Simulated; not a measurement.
## Field-gradient calculation, with input and output: Bi₂Pd

- system: Bi₂Pd (3 atoms in the cell)
- method: DFT, PBEsol, all-electron PAW with datasets made for the crystal, scalar-relativistic, no spin polarisation

The structure derives from an entry of the Crystallography Open Database. Its volume is 1.04 times that of the source entry. It belongs to a series of runs on one base structure; here: volume scaled by 1.04, crystal datasets. Figures and captions count atoms from 1; the log counts them from 0 in places.

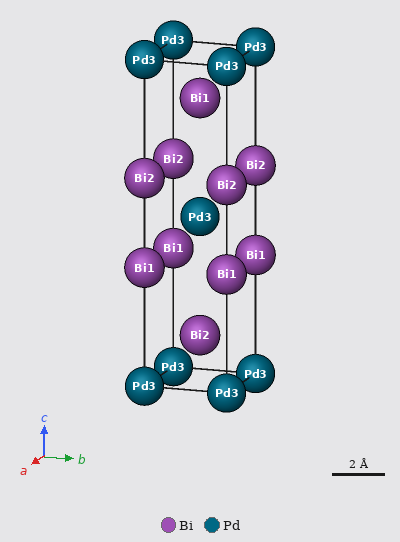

Figure 1. The structure as given in the input (spheres-only view of the cell 2 times as large as that of the calculation, set on its symmetry axes, seen slightly off an axis; atoms are numbered from 1 in the order of the input). An atom can appear more than once, as a periodic image.

The input
```yaml
crystal:
  lattice:
    - [-1.7031209578, 1.7031209578, 6.5769242699]
    - [1.7031209578, -1.7031209578, 6.5769242699]
    - [1.7031209578, 1.7031209578, -6.5769242699]
  atoms:
    - { symbol: Bi, position: [0.363, 0.363, 0.0] }
    - { symbol: Bi, position: [0.637, 0.637, 0.0] }
    - { symbol: Pd, position: [0.0, 0.0, 0.0] }
kpoints:
  mp_grid: { grid: [15, 15, 15] }
scf:
  occupations: { method: fermi_dirac, width: 0.08 }
hamiltonian:
  xc: pbesol
  pseudopotentials: { kind: all_electron, datasets: crystal }
output:
  forces: true
  stress: true
  eigenvalues: true
  efg: { contact_densities: true }
```

Run on 1 thread of Intel Xeon (Granite Rapids), 32 GiB of memory available, shared host.

Run as:
```bash
dft run input.yaml --threads 1 --pin off --max-ram 4096MiB --backend cpu --events-out ev --progress --plain --runs-dir out
```

Output
```
basis.fft_grid_basis auto: the FFT boxes are laid along the combinations [[1, 0, 1], [0, 1, 1], [0, 0, 1]] of the cell's own vectors, 3.406, 3.406 and 7.004 Å long. The dense box has 18×18×40 points. Along the cell's own vectors, as sized, it would have 40×40×40, 4.94 times as many. Of the 16 symmetry operations that the crystal satisfies within crystal.symmetry.tolerance (time reversal apart; of a slab, those that keep its plane) the dense box along the cell's own vectors carries 16, and the one as laid loses 12 of those. basis.fft_grid_basis: typed keeps the cell's own vectors: state it where this run's energies or levels are differenced outside the engine with another run's, or held beside a run that keeps those vectors.
hamiltonian.pseudopotentials.datasets: crystal makes datasets for this crystal and solves the spheres of its atoms anew in each pass: cutoff 260.0 eV, the density's 1040.0 eV; recipe 80137570b5db.33, for an error of 0.50 meV an atom under PBE, 1.5 meV for the cell; an energy difference from a run of another recipe may be off by several times the error for the cell, under r2SCAN by more, where some 0.1 meV an atom stays at smaller errors; Pd in spheres of 1.376 Å, 10 of its electrons in bands, 8 on its site; Bi in spheres of 1.376 Å, 15 of its electrons in bands; only band paths and densities of states list, in semicore columns, the levels of the semicore shells that are solved separately: 4s of Pd, 4p of Pd
band count auto-derived: 25 (N_el = 40.0; filled up to band 20; 24 by the electrons, moments and atoms)
Pd, Bi: output.efg is read without spin–orbit coupling, which moves field gradients at and beside such atoms by some per cent and up to a factor of two; PAW files take it under magnetization.noncollinear and magnetization.spin_orbit
Engine: dft, x86_64-unknown-linux-gnu
Pseudopotentials: kind: all_electron
Pseudopotential: Bi, paw, valence charge 15, recommended cutoff 260 eV (normal), crystal/all_electron/pbesol/scalar/gaussian/Bi, Koelling and Harmon's equation, gaussian nucleus
Pseudopotential: Pd, paw, valence charge 18, recommended cutoff 260 eV (normal), crystal/all_electron/pbesol/scalar/gaussian/Pd, Koelling and Harmon's equation, gaussian nucleus
Functional definition: PBEsol
  exchange = pbesol_x
  correlation = pbesol_c
Crystal: 3 atoms, lattice volume = 76.309 Å³
Basis set: ecut = 260 eV, 709 PW (Γ), FFT grids on a1+a3, a2+a3, a3, exchange–correlation on 36×36×80 points (8 copies of the dense FFT grid, shifted against one another)
Bands: 25, of which v1, the nominal top of the filled ones, is band 20 counted from 1 (19 counted from 0)
Symmetry: 16 space group operations
Space group: I4/mmm (ITA 139), of the structure as read, at distance tolerance 4.2e-5 Å
k-points: 288 of 3375
Non-local potential: Bi, projectors of the file, l = 0: 1, l = 1: 1, l = 2: 2
Non-local potential: Pd, projectors of the file, l = 0: 1, l = 1: 1, l = 2: 2
PAW form: soft (Blöchl's): semilocal exchange-correlation on the pseudo side does not see the compensation charge
PAW one-centre angular grid: Bi, 590 points (default); XC on its mesh's 1809 points in the sphere
PAW one-centre angular grid: Pd, 590 points (default); XC on its mesh's 1877 points in the sphere
Initial density: superposition of atomic densities (neutral atoms: chi_scale 0, normalization atom)
Initial wavefunctions: pseudopotential atomic-orbital guess
Functional: x = pbesol(κ = 0.804, μ = 0.12345679012345678), c = pbesol(β = 0.046)
iter 1 solved again at ethr=1.86e-3 eV; its pass at ethr=1.00e-1 eV (dr2=7.42e-1 eV) is discarded
SCF iter   1: F=—  HF=-1308344.299294 eV  |F-HF|=—  |Δ(HF+E_count)|=         —  Δρ=2.36e-2  dr2=6.86e-1  ethr=1.86e-3  ⟨swp⟩=4.5  Hψ=37838  notcnv=0
preconditioner: auto → Kerker (q_TF=auto, 2.450 Å⁻¹)  [metal: Δε(μ)=0.023 eV  Ē_g=16.809 eV  σ=0.080 eV  W_gap=0.07  n_scr=20 (ndim 8)  ℏωp=26.9 eV  f_vac=0.000  D(μ)=1.29/eV (n_scr^D=2)]
SCF iter   2: F=—  HF=-1308344.194560 eV  |F-HF|=—  |Δ(HF+E_count)|=   1.05e-1  Δρ=1.26e-2  dr2=3.84e-1  ethr=1.72e-3  ⟨swp⟩=2.2  Hψ=14441  notcnv=0  defer=9
SCF iter   3: F=—  HF=-1308344.104890 eV  |F-HF|=—  |Δ(HF+E_count)|=   8.97e-2  Δρ=6.54e-3  dr2=6.66e-2  ethr=9.61e-4  ⟨swp⟩=3.2  Hψ=18144  notcnv=0  defer=32
SCF iter   4: F=—  HF=-1308344.085466 eV  |F-HF|=—  |Δ(HF+E_count)|=   1.94e-2  Δρ=3.20e-3  dr2=3.07e-2  ethr=1.67e-4  ⟨swp⟩=3.1  Hψ=16403  notcnv=0  defer=10
iter 5 solved again at ethr=2.24e-6 eV; its pass at ethr=7.67e-5 eV (dr2=8.96e-4 eV) is discarded
SCF iter   5: F=—  HF=-1308344.083820 eV  |F-HF|=—  |Δ(HF+E_count)|=   1.65e-3  Δρ=5.77e-4  dr2=7.97e-4  ethr=2.24e-6  ⟨swp⟩=2.5  Hψ=30720  notcnv=0  defer=4
eigensolver tolerance schedule: the retry pair's looser diagonalisation over-reported the residual by 0.12 of it (diagonalisation noise at 0.13 of the residual, at the tolerance the schedule requests for it); recorded, not acted on — ethr = c·dr2/N_el stays at c = 1.0e-1
SCF iter   6: F=—  HF=-1308344.083892 eV  |F-HF|=—  |Δ(HF+E_count)|=   7.23e-5  Δρ=7.35e-4  dr2=5.90e-4  ethr=1.99e-6  ⟨swp⟩=3.0  Hψ=13870  notcnv=0  defer=2
SCF iter   7: F=—  HF=-1308344.083808 eV  |F-HF|=—  |Δ(HF+E_count)|=   8.43e-5  Δρ=1.24e-4  dr2=1.89e-5  ethr=1.47e-6  ⟨swp⟩=3.0  Hψ=14588  notcnv=0  defer=2
SCF iter   8: F=—  HF=-1308344.083827 eV  |F-HF|=—  |Δ(HF+E_count)|=   1.90e-5  Δρ=2.29e-4  dr2=6.31e-5  ethr=4.74e-8  ⟨swp⟩=3.1  Hψ=15436  notcnv=0  defer=1
SCF iter   9: F=—  HF=-1308344.083818 eV  |F-HF|=—  |Δ(HF+E_count)|=   8.54e-6  Δρ=2.70e-5  dr2=1.02e-6  ethr=4.74e-8  ⟨swp⟩=3.0  Hψ=15285  notcnv=0
SCF iter  10: F=—  HF=-1308344.083818 eV  |F-HF|=—  |Δ(HF+E_count)|=   3.50e-7  Δρ=1.99e-5  dr2=4.11e-7  ethr=2.55e-9  ⟨swp⟩=3.0  Hψ=15219  notcnv=0
SCF iter  11: F=-1308344.083818 eV  HF=-1308344.083818 eV  |F-HF|=2.33e-8  |Δ(HF+E_count)|=   3.73e-8  Δρ=4.71e-6  dr2=2.12e-8  ethr=1.03e-9  ⟨swp⟩=2.1  Hψ=13142  notcnv=0
SCF 1 converged in 11 iterations: F = -1308344.083820 eV  dr2 = 2.12e-8
  Residual-converged pass: ⟨swp⟩=3.3  Hψ=18882  notcnv=0  max |occ|·‖R‖ = 6.4e-6 eV (tolerance 6.5e-6 eV)  dr2=1.93e-8  dr2_onsite=1.03e-8  max |Δocc| = 4.0e-9
  greatest PAW one-centre occupation: 0.986 electrons in one spin orbital (limit 2), on the Bi atom at site 1 (counted from 0), in its partial waves of l = 2
```

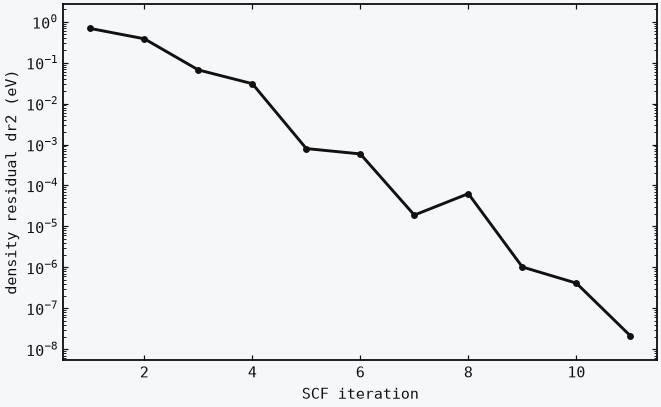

Figure 2. Convergence of the self-consistent field: density residual dr2 against the SCF iteration. The residual comes down, with one marked jump up, by a factor of about 3, at step 8.

```
SCF converged after 11 iterations
Free energy (F): -1308344.083820 eV
Harris-Foulkes:  -1308344.083820 eV  (|F-HF|=2.33e-8)
Internal energy: -1308344.056520 eV  (E = F + TS)
E sigma→0 (E₀):  -1308344.070170 eV
Entropy (-TS):   -0.027300 eV (-9.100 meV/atom)
Past the cutoff: the bands carry plane waves up to 1.75 times it, of which those up to 1.5 times it add -0.000323 eV an atom, each by itself; the spheres take 0.000615 eV an atom off the energy for waves past 1.75 times it
By the cutoff:   a pressure is off by up to 0.009 GPa (1.2 times the spheres' own share and the shells' term, over an atom's volume, and 0.004 GPa: a bound that held against runs at twice the plane waves)
Past the cutoffs: a stress includes 0.0009 GPa for waves and charges beyond them, in addition to the slope of what the spheres take
In the spheres:  the bands' charges fall short by 2.3e-6 e at most (sound up to 1e-3), those of shells solved beside the bands by 4.7e-7 e (sound up to 5e-4)
Fermi energy:    17.183012 eV
--- Per-component energies (eV) ---
  E_band       = 135.377276
  E_kinetic    = 436.542160
  E_local      = -4307.120504  (includes V_loc(G=0)·N_el)
  E_nonlocal   = 888.722912
  E_hartree    = 2120.541771
  E_xc         = -231.207016
  E_vxc        = -279.497156  (∫ρ·V_xc dr)
  E_paw        = -1314024.140713  (= ΣΔE_a)
  E_vpaw       = -12795.181691  (= ΣTr[D̂ρ^β])
  E_ewald      = -5178.213052
  E_smearing   = -0.027300  (= −TS)
  E_closure    = 11950.817923  (closes the sum)
  Σ components = -1308344.083820   (vs F -1308344.083820, Δ=0.00e0)
  The terms above E_closure are by the made datasets' own strengths, without shells solved beside the bands.
--- Forces (eV/Å), atoms counted from 1 ---
  atom   1  Bi     0.00000000    -0.00000000     0.32976900
  atom   2  Bi     0.00000000     0.00000000    -0.32976900
  atom   3  Pd     0.00000000     0.00000000     0.00000000
  max |Σ_I F_I| component: 5.55e-17 eV/Å
--- Stress (GPa, compression-positive) ---
       -4.157077       0.000000      -0.000000
        0.000000      -4.157077      -0.000000
        0.000000       0.000000      -4.357348
  P = ⅓ Tr σ = -4.2238 GPa (-42.238 kbar)
  It holds what live shells' own plane waves past their cutoff add
--- PAW observables at the nuclei: V_zz in 10²¹ V/m², potentials from the cell's mean, atoms counted from 1 ---
  atom   1  Bi V_zz =    +3.000142   η = 0.0000   by run symmetry: allowed
            electrostatic potential = -17831.068303 V   contact ρ = 17871117.355151 e/Å³
  atom   2  Bi V_zz =    +3.000142   η = 0.0000   by run symmetry: allowed
            electrostatic potential = -17831.068303 V   contact ρ = 17871117.355151 e/Å³
  atom   3  Pd V_zz =    -1.124913   η = 0.0000   by run symmetry: allowed
            electrostatic potential = -7249.027310 V   contact ρ = 864326.383610 e/Å³
--- Band table (eV; the first three rows and the last of 288) ---
  k-point 0: bands = ["-5.9685", "-5.9604", "-5.8937", "-5.8454", "-5.7957", "-5.7957", "-5.7778", "-5.7778", "-5.7597", "-5.7498", "3.8814", "5.6407", "11.1784", "13.5390", "14.2073", "14.2073", "14.5485", "14.7841", "18.7691", "19.5954", "19.5954", "20.2110", "20.2110"]
  k-point 1: bands = ["-5.9565", "-5.9487", "-5.8892", "-5.8406", "-5.7985", "-5.7958", "-5.7832", "-5.7799", "-5.7638", "-5.7549", "3.9873", "5.7133", "11.3092", "13.5654", "14.1456", "14.2394", "14.5514", "14.7086", "18.3029", "18.7345", "19.2486", "19.6675", "20.1139"]
  k-point 2: bands = ["-5.9222", "-5.9155", "-5.8768", "-5.8277", "-5.8064", "-5.7979", "-5.7959", "-5.7856", "-5.7759", "-5.7689", "4.2994", "5.9279", "11.6839", "13.6424", "13.9595", "14.3379", "14.4717", "14.5564", "17.2498", "17.6393", "18.4432", "18.6813", "20.2126"]
  k-point 287: bands = ["-5.9662", "-5.9511", "-5.8980", "-5.8355", "-5.8119", "-5.8090", "-5.7668", "-5.7655", "-5.7585", "-5.7544", "4.5792", "4.6887", "12.9801", "13.5503", "14.0231", "14.2561", "14.7458", "14.7836", "15.4505", "18.2959", "18.7922", "20.8383", "21.6660"]
```

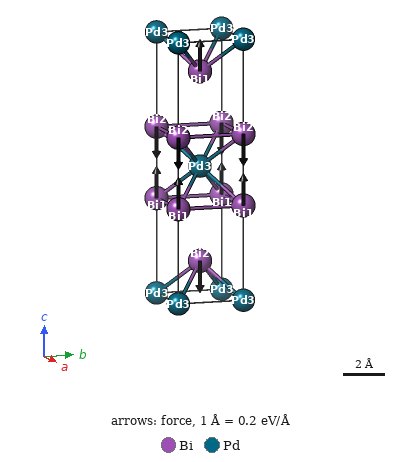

Figure 3. Forces on the atoms as black arrows (ball-and-stick view of the cell 2 times as large as that of the calculation, set on its symmetry axes, seen slightly off an axis; atoms are numbered from 1 in the order of the input). The largest act on Bi1, Bi2 (0.33 eV/Å). The geometry is not a stationary point of this energy.

Key numbers

```tsv
quantity	value
outcome	converged
space group (tolerance 0.01 Å)	I4/mmm (139)
electrons in bands (core shells apart)	40
free energy	−1308344.0838 eV
Fermi energy	17.183 eV
pressure	−4.22 GPa
field gradient V_zz (10²¹ V/m²)	Bi 3.00, Bi 3.00, Pd −1.12
largest force (length of the vector)	0.330 eV/Å
wall time	39 s
peak memory	1.3 GiB
```

Notes

Warnings of the run: the field gradients leave out spin–orbit coupling. Spin–orbit coupling is left out, which matters for Bi.
